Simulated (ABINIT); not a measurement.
**WS2 (Tungstenite): a self-consistent loop beyond G0W0, cycle by cycle**

How far does self-consistency move the gap of WS2 (Tungstenite)?

Main program and level: ABINIT 10.8.3; PBE and many-body steps on it, plane waves.

**1. The structure**

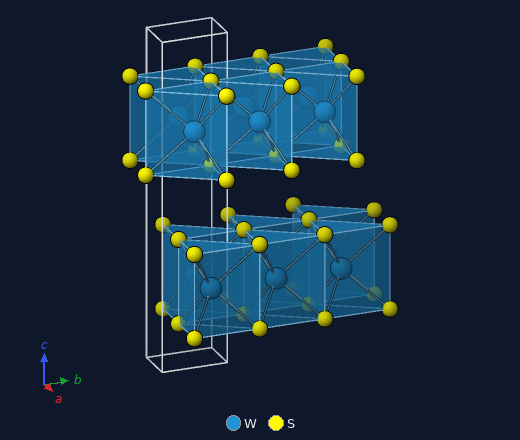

Start, viewed slightly off an axis; tungsten blue, sulfur yellow. 2×3×1 cells are drawn. Some periodic images of atoms are drawn too.

The cell and positions come from the Crystallography Open Database and are kept as given unless a step says otherwise. Spin-orbit coupling is left out unless a step names it.

**2. Empty states on the mesh, 3×3×1 mesh, 157 bands**

This step: ABINIT 10.8.3; DFT, PBE, plane waves, norm-conserving pseudopotentials.

The sums over transitions need many empty states on a uniform mesh; this step solves for them.

Input file run.abi:

```
acell 3*1.0 Angstrom
rprim 
  3.153199999992 0.000000000002 0.000000000000
  -1.576599999998 2.730751303206 0.000000000000
  0.000000000000 0.000000000000 12.323000000000
ntypat 2
znucl 74 16
natom 6
typat 1 1 2 2 2 2
xred 
  0.333333333333 0.666666666667 0.250000000000
  0.666666666667 0.333333333333 0.750000000000
  0.333333333333 0.666666666667 0.622500000000
  0.666666666667 0.333333333333 0.122500000000
  0.333333333333 0.666666666667 0.877500000000
  0.666666666667 0.333333333333 0.377500000000
pp_dirpath "pseudos"
pseudos "W.upf, S.upf"
ecut 31
ngkpt 3 3 1
nshiftk 1
shiftk 0 0 0
kptopt 1
chksymbreak 0
irdden 1
istwfk *1
nband 157
prtvol 0
optdriver 6
gwr_task "HDIAGO"
paral_kgb 0
occopt 1
indata_prefix "in"
outdata_prefix "out"
tmpdata_prefix "tmp"
```

Run with:

```
> OMP_NUM_THREADS=1 mpirun -n 8 abinit run.abi > log
```

Log:

```text
.Version 10.8.3 of ABINIT. v10.8.2 released Aug 2026.

 Symmetries : space group P6_3/m m c (#194); Bravais hP (primitive hexag.)
[... echo of the input left out ...]
== DATASET  1 ==================================================================
-   mpi_nproc: 8, omp_nthreads: 1 (-1 if OMP is not activated)

--- !DatasetInfo
iteration_state: {dtset: 1, }
dimensions: {natom: 6, nkpt: 3, mband: 157, nsppol: 1, nspinor: 1, nspden: 1, mpw: 5917, }
cutoff_energies: {ecut:  31.0, pawecutdg:  -1.0, }
[...]
Indirect band gap semiconductor
 Fundamental gap:     1.305 (eV)
   VBM:     9.509 (eV) at k: [ 0.0000E+00,  0.0000E+00,  0.0000E+00]
   CBM:    10.814 (eV) at k: [ 3.3333E-01,  3.3333E-01,  0.0000E+00]
 Direct gap:         1.837 (eV) at k: [ 3.3333E-01,  3.3333E-01,  0.0000E+00]

== END DATASET(S) ==============================================================
================================================================================

 -outvars: echo values of variables after computation  --------
           etotal      0.0000000000E+00
            nband         157
             nkpt           3
          spgroup         194
 [... the other variables as echoed above ...]

 Calculation completed.
```

Wall time 61 s (8 MPI ranks of Arm Neoverse V2, shared host); peak memory 11 GiB.

Numbers from this step:

| Property | Result |
| --- | --- |
| gap | 1.305 eV |
| k of the valence top | 0, 0, 0 |
| k of the conduction bottom | 0.3333, 0.3333, 0 |
| least direct gap | 1.837 eV |
| k points computed | 3 |
| lowest point of the top converged band, above the valence top | 53.0906 eV |

On this mesh the gap is 1.305 eV.

The density comes from a self-consistent run that is not shown.

**3. Screening, 3×3×1 mesh, 149 bands, screening to 108.8 eV**

The RPA dielectric matrix is built and inverted for each q.

This step: RPA screening on PBE, plane waves, norm-conserving pseudopotentials.

run.abi: that of step 2 with these lines changed.

```diff
@@ -24,10 +24,11 @@
 chksymbreak 0
-irdden 1
 istwfk *1
-nband 157
-prtvol 0
-optdriver 6
-gwr_task "HDIAGO"
-paral_kgb 0
 occopt 1
+irdwfk 1
+optdriver 3
+nband 149
+ecuteps 4
+inclvkb 2
+awtr 1
+symchi 1
 indata_prefix "in"
```

Log:

```text
.Version 10.8.3 of ABINIT. v10.8.2 released Aug 2026.

 Symmetries : space group P6_3/m m c (#194); Bravais hP (primitive hexag.)
[... echo of the input left out ...]
== DATASET  1 ==================================================================
-   mpi_nproc: 8, omp_nthreads: 1 (-1 if OMP is not activated)

--- !DatasetInfo
iteration_state: {dtset: 1, }
dimensions: {natom: 6, nkpt: 3, mband: 149, nsppol: 1, nspinor: 1, nspden: 1, mpw: 5917, }
cutoff_energies: {ecut:  31.0, pawecutdg:  -1.0, }
electrons: {nelect:   5.20000000E+01, charge:   0.00000000E+00, occopt:   1.00000000E+00, tsmear:   1.00000000E-02, }

 SCREENING: Calculation of the susceptibility and dielectric matrices

 Based on a program developped by R.W. Godby, V. Olevano, G. Onida, and L. Reining.
 Incorporated in ABINIT by V. Olevano, G.-M. Rignanese, and M. Torrent.
.Using double precision arithmetic ; gwpc =  8

[... cell and pseudopotentials left out ...]
--------------------------------------------------------------------------------

 ==== K-mesh for the wavefunctions ====
 Number of points in the irreducible wedge :     3
[... list of points left out ...]
 Together with 24 symmetry operations and time-reversal symmetry
 yields     9 points in the full Brillouin Zone.

 ==== Q-mesh for the screening function ====
 Number of points in the irreducible wedge :     3
[... list of points left out ...]
 Together with 24 symmetry operations and time-reversal symmetry
 yields     9 points in the full Brillouin Zone.

 setmesh: FFT mesh size selected  =    18x   18x   80
          total number of points  =        25920

 vcoul_init : cutoff-mode = AUXILIARY_FUNCTION
 q-points for optical limit:   1
     1)      0.000010    0.000020    0.000030

- screening: taking advantage of time-reversal symmetry
- Maximum band index for partially occupied states nbvw = 26
- Remaining bands to be divided among processors   nbcw = 123
- Number of bands treated by each node ~15

 Number of electrons calculated from density =   52.0000; Expected =   52.0000
 average of density, n =  0.072620
 r_s =    1.4869
 omega_plasma =   25.9946 [eV]

 calculating chi0 at frequencies [eV] :
  1    0.000000E+00    0.000000E+00
  2    0.000000E+00    2.599465E+01

--------------------------------------------------------------------------------
  q-point number  1        q = ( 0.000000, 0.000000, 0.000000) [r.l.u.]
--------------------------------------------------------------------------------
[... chi0 elements left out ...]
 For q-point:  0.000010 0.000020 0.000030
  dielectric constant =  17.5552
  dielectric constant without local fields =  19.4840

  Average fulfillment of the sum rule on Im[epsilon] for q-point    1 :     80.83  [%]
[... wings left out ...]
  q-point number  2        q = ( 0.333333, 0.000000, 0.000000) [r.l.u.]
--------------------------------------------------------------------------------
[... chi0 elements left out ...]
  Average fulfillment of the sum rule on Im[epsilon] for q-point    2 :     77.10  [%]

 [... 1 further q-points ...]
```

It took 13 s on 8 MPI ranks; peak memory 1.6 GiB.

Numbers from this step:

- ε∞ with local fields, on this mesh, along the program's q direction: 17.56
- the same without local fields: 19.48
- plasma frequency: 25.99 eV
- plane waves in the screening matrix: 279

Local fields lower ε∞ by 10 %. On a Γ-centred mesh this coarse the value itself is usually too large, while a short band sum pulls it down.

**4. G0W0**

The self-energy is evaluated for the states that the input lists, and the levels follow from it, in one-shot runs by the linearised quasiparticle equation.

This step: G0W0 on PBE, plane waves, norm-conserving pseudopotentials.

run.abi: that of step 3 with these lines changed.

```diff
@@ -27,8 +27,17 @@
 irdwfk 1
-optdriver 3
+optdriver 4
 nband 149
+gwcalctyp 0
+ecutsigx 31
+symsigma 1
+nkptgw 2
+kptgw 
+  0.0000000000 0.0000000000 0.0000000000
+  0.3333333333 0.3333333333 0.0000000000
+bdgw 
+  25 28
+  25 28
 ecuteps 4
-inclvkb 2
-awtr 1
-symchi 1
+irdscr 1
+ppmodel 1
 indata_prefix "in"
```

Log:

```text
.Version 10.8.3 of ABINIT. v10.8.2 released Aug 2026.

 Symmetries : space group P6_3/m m c (#194); Bravais hP (primitive hexag.)
[... echo of the input left out ...]
== DATASET  1 ==================================================================
-   mpi_nproc: 8, omp_nthreads: 1 (-1 if OMP is not activated)

--- !DatasetInfo
iteration_state: {dtset: 1, }
dimensions: {natom: 6, nkpt: 3, mband: 149, nsppol: 1, nspinor: 1, nspden: 1, mpw: 5917, }
cutoff_energies: {ecut:  31.0, pawecutdg:  -1.0, }
electrons: {nelect:   5.20000000E+01, charge:   0.00000000E+00, occopt:   1.00000000E+00, tsmear:   1.00000000E-02, }

 SIGMA: Calculation of the GW corrections

 Based on a program developped by R.W. Godby, V. Olevano, G. Onida, and L. Reining.
 Incorporated in ABINIT by V. Olevano, G.-M. Rignanese, and M. Torrent.
.Using double precision arithmetic ; gwpc =  8

[... cell and pseudopotentials left out ...]
--------------------------------------------------------------------------------

 ==== K-mesh for the wavefunctions ====
 Number of points in the irreducible wedge :     3
[... list of points left out ...]
 Together with 24 symmetry operations and time-reversal symmetry
 yields     9 points in the full Brillouin Zone.

 ==== Q-mesh for screening function ====
 Number of points in the irreducible wedge :     3
[... list of points left out ...]
 Together with 24 symmetry operations and time-reversal symmetry
 yields     9 points in the full Brillouin Zone.

 vcoul_init : cutoff-mode = AUXILIARY_FUNCTION
 q-points for optical limit:   1
     1)      0.000010    0.000020    0.000030
 setmesh: FFT mesh size selected  =    25x   25x  120
          total number of points  =        75000

 Number of electrons calculated from density =   52.0000; Expected =   52.0000
 average of density, n =  0.072620
 r_s =    1.4869
 omega_plasma =   25.9946 [eV]

 === KS Band Gaps ===
  >>>> For spin  1
   Minimum direct gap =   1.8369 [eV], located at k-point      :   0.3333  0.3333  0.0000
   Fundamental gap    =   1.3050 [eV], Top of valence bands at :   0.0000  0.0000  0.0000
                                       Bottom of conduction at :   0.3333  0.3333  0.0000
 SIGMA fundamental parameters:
 PLASMON POLE MODEL  1
 number of plane-waves for SigmaX                 5885
 number of plane-waves for SigmaC and W            279
 number of plane-waves for wavefunctions          5885
 number of bands                                   149
 number of independent spin polarizations            1
 number of spinorial components                      1
 number of k-points in IBZ                           3
 number of q-points in IBZ                           3
 number of symmetry operations                      24
 number of k-points in BZ                            9
 number of q-points in BZ                            9
 number of frequencies for dSigma/dE                 9
 frequency step for dSigma/dE [eV]                0.25
 number of omega for Sigma on real axis              0
 max omega for Sigma on real axis  [eV]           0.00
 zcut for avoiding poles [eV]                     0.10

 EPSILON^-1 parameters (SCR file):
 dimension of the eps^-1 matrix on file            279
 dimension of the eps^-1 matrix used               279
 number of plane-waves for wavefunctions          5885
 number of bands                                   149
 number of q-points in IBZ                           3
 number of frequencies                               2
 number of real frequencies                          1
 number of imag frequencies                          1

 matrix elements of self-energy operator (all in [eV])

 Perturbative Calculation

--- !SelfEnergy_ee
iteration_state: {dtset: 1, }
kpoint     : [   0.000,    0.000,    0.000, ]
spin       : 1
KS_gap     :    2.311
QP_gap     :    2.828
Delta_QP_KS:    0.517
data: !SigmaeeData |
     Band     E0 <VxcDFT>   SigX SigC(E0)      Z dSigC/dE  Sig(E)    E-E0       E
       25   8.288 -14.437 -15.680   1.372   0.789  -0.268 -14.336   0.102   8.390
       26   9.509 -15.563 -16.434   1.153   0.785  -0.273 -15.342   0.221   9.730
       27  11.820 -15.231 -10.331  -3.963   0.788  -0.270 -14.494   0.738  12.557
       28  11.820 -15.231 -10.331  -3.963   0.788  -0.270 -14.494   0.738  12.557

--- !SelfEnergy_ee
iteration_state: {dtset: 1, }
kpoint     : [   0.333,    0.333,    0.000, ]
spin       : 1
KS_gap     :    1.837
QP_gap     :    2.548
Delta_QP_KS:    0.711
data: !SigmaeeData |
     Band     E0 <VxcDFT>   SigX SigC(E0)      Z dSigC/dE  Sig(E)    E-E0       E
       25   8.770 -15.016 -16.290   1.466   0.787  -0.270 -14.865   0.151   8.921
       26   8.977 -15.446 -16.647   1.450   0.786  -0.272 -15.250   0.196   9.173
       27  10.814 -16.352 -11.240  -3.959   0.787  -0.271 -15.445   0.907  11.721
       28  10.814 -16.352 -11.240  -3.959   0.787  -0.271 -15.445   0.907  11.721

== END DATASET(S) ==============================================================
================================================================================

 -outvars: echo values of variables after computation  --------
           etotal      0.0000000000E+00
            nband         149
             nkpt           3
          spgroup         194
 [... the other variables as echoed above ...]

 Calculation completed.
```

The job ended after 5.1 s (8 MPI ranks; peak memory 0.84 GiB; 40 s of CPU time).

Numbers from this step:

```yaml
g0w0_gap_on_the_points_computed: 1.991 eV
starting_gap_on_the_mesh: 1.305 eV
k_of_the_valence_top: 0, 0, 0
k_of_the_conduction_bottom: 0.3333, 0.3333, 0
z_at_the_valence_top: 0.785
z_at_the_conduction_bottom: 0.787
least_direct_g0w0_gap_on_the_computed_points: 2.548 eV
```

The gap on the mesh goes from 1.31 eV to 1.99 eV, a correction of +0.69 eV.

**5. QSGW, cycle 1**

This step: QSGW on PBE, plane waves, norm-conserving pseudopotentials.

run.abi: that of step 4 with these lines changed.

```diff
@@ -29,12 +29,14 @@
 nband 149
-gwcalctyp 0
+gwcalctyp 28
 ecutsigx 31
-symsigma 1
-nkptgw 2
+symsigma 0
+nkptgw 3
 kptgw 
   0.0000000000 0.0000000000 0.0000000000
+  0.3333333333 0.0000000000 0.0000000000
   0.3333333333 0.3333333333 0.0000000000
 bdgw 
-  25 28
-  25 28
+  13 32
+  13 32
+  13 32
 ecuteps 4
@@ -42,2 +44,3 @@
 ppmodel 1
+rhoqpmix 0.3
 indata_prefix "in"
```

Log:

```text
.Version 10.8.3 of ABINIT. v10.8.2 released Aug 2026.

 Symmetries : space group P6_3/m m c (#194); Bravais hP (primitive hexag.)
[... echo of the input left out ...]
== DATASET  1 ==================================================================
-   mpi_nproc: 8, omp_nthreads: 1 (-1 if OMP is not activated)

--- !DatasetInfo
iteration_state: {dtset: 1, }
dimensions: {natom: 6, nkpt: 3, mband: 149, nsppol: 1, nspinor: 1, nspden: 1, mpw: 5917, }
cutoff_energies: {ecut:  31.0, pawecutdg:  -1.0, }
electrons: {nelect:   5.20000000E+01, charge:   0.00000000E+00, occopt:   1.00000000E+00, tsmear:   1.00000000E-02, }

 SIGMA: Calculation of the GW corrections

 Based on a program developped by R.W. Godby, V. Olevano, G. Onida, and L. Reining.
 Incorporated in ABINIT by V. Olevano, G.-M. Rignanese, and M. Torrent.
.Using double precision arithmetic ; gwpc =  8

[... cell and pseudopotentials left out ...]
--------------------------------------------------------------------------------

 ==== K-mesh for the wavefunctions ====
 Number of points in the irreducible wedge :     3
[... list of points left out ...]
 Together with 24 symmetry operations and time-reversal symmetry
 yields     9 points in the full Brillouin Zone.

 ==== Q-mesh for screening function ====
 Number of points in the irreducible wedge :     3
[... list of points left out ...]
 Together with 24 symmetry operations and time-reversal symmetry
 yields     9 points in the full Brillouin Zone.

 vcoul_init : cutoff-mode = AUXILIARY_FUNCTION
 q-points for optical limit:   1
     1)      0.000010    0.000020    0.000030
 setmesh: FFT mesh size selected  =    25x   25x  120
          total number of points  =        75000

 Number of electrons calculated from density =   52.0000; Expected =   52.0000
[...]
--- !SelfEnergy_ee
iteration_state: {dtset: 1, }
kpoint     : [   0.333,    0.000,    0.000, ]
spin       : 1
KS_gap     :    3.414
QP_gap     :    4.197
Delta_QP_KS:    0.783
data: !SigmaeeData |
     Band     E_DFT   <VxcDFT>   E(N-1)  <Hhartree>   SigX  SigC[E(N-1)]    Z     dSigC/dE  Sig[E(N)]  DeltaE  E(N)_pert E(N)_diago
[...]
--- !SelfEnergy_ee
iteration_state: {dtset: 1, }
kpoint     : [   0.333,    0.333,    0.000, ]
spin       : 1
KS_gap     :    1.837
QP_gap     :    2.741
Delta_QP_KS:    0.904
data: !SigmaeeData |
     Band     E_DFT   <VxcDFT>   E(N-1)  <Hhartree>   SigX  SigC[E(N-1)]    Z     dSigC/dE  Sig[E(N)]  DeltaE  E(N)_pert E(N)_diago
[...]
31    12.854   -15.919    12.854    28.773   -10.521    -4.335     1.000     0.000   -14.856     1.063    13.916    13.939
       32    12.854   -15.919    12.854    28.773   -10.521    -4.335     1.000     0.000   -14.856     1.063    13.916    13.939

 New Fermi energy :        4.001237E-01 Ha ,    1.088792E+01 eV

 === QP Band Gaps ===
  >>>> For spin  1
   Minimum direct gap =   2.7383 [eV], located at k-point      :   0.3333  0.3333  0.0000
   Fundamental gap    =   2.1645 [eV], Top of valence bands at :   0.0000  0.0000  0.0000
                                       Bottom of conduction at :   0.3333  0.3333  0.0000

 writing QP data on file : out_QPS

 Convergence of QP corrections
 >>>>> For spin  1 <<<<<
.  kptgw no:  1; Maximum DeltaE = (   0.012  -0.000) for band index: 16
.  kptgw no:  2; Maximum DeltaE = (  -0.447  -0.002) for band index: 17
.  kptgw no:  3; Maximum DeltaE = (  -0.488  -0.000) for band index: 16

== END DATASET(S) ==============================================================
================================================================================

 -outvars: echo values of variables after computation  --------
           etotal      0.0000000000E+00
            nband         149
             nkpt           3
          spgroup         194
 [... the other variables as echoed above ...]

 Calculation completed.
```

It took 18 s on 8 MPI ranks; peak memory 1.8 GiB.

This step gave:

```yaml
quasiparticle_gap_on_the_points_computed: 2.164 eV
gap_of_the_density_functional_on_the_mesh: 1.305 eV
k_of_the_valence_top: 0, 0, 0
k_of_the_conduction_bottom: 0.3333, 0.3333, 0
z_at_the_valence_top: 1
z_at_the_conduction_bottom: 1
least_direct_quasiparticle_gap_on_the_computed_points: 2.738 eV
```

Against G0W0 in ABINIT (3×3×1 mesh, 149 bands, screening to 108.8 eV, Godby-Needs plasmon pole), the gap moves by +0.173 eV.

(Part 1 of 3 ends here.)

[Paths, hosts, dates, memory and timing lines, banners, echoed tables and standing remarks are left out of the program output.]

[Logs are printed without paths, hosts, clocks, repeated set-up lines and the standing remarks that a program may print on its own settings, such as how far it seeks lower states.]

[Runs of the session that timed out or met a known fault of the program may be left out.]

[Hosts, paths, dates, database ids (printed as entryN), source tags and the programs' standing remarks are cut or masked in the printed files.]

[G0W0 gaps are taken among the corrected bands and points alone; a level outside them can change the order at an edge.]

[Where the unnamed code stands beside ABINIT at settings called matched, ABINIT's density can come from a denser mesh and the files from another edition; pairs whose starting gaps differed by over 0.03 eV were left out, so agreement reads better than it is.]
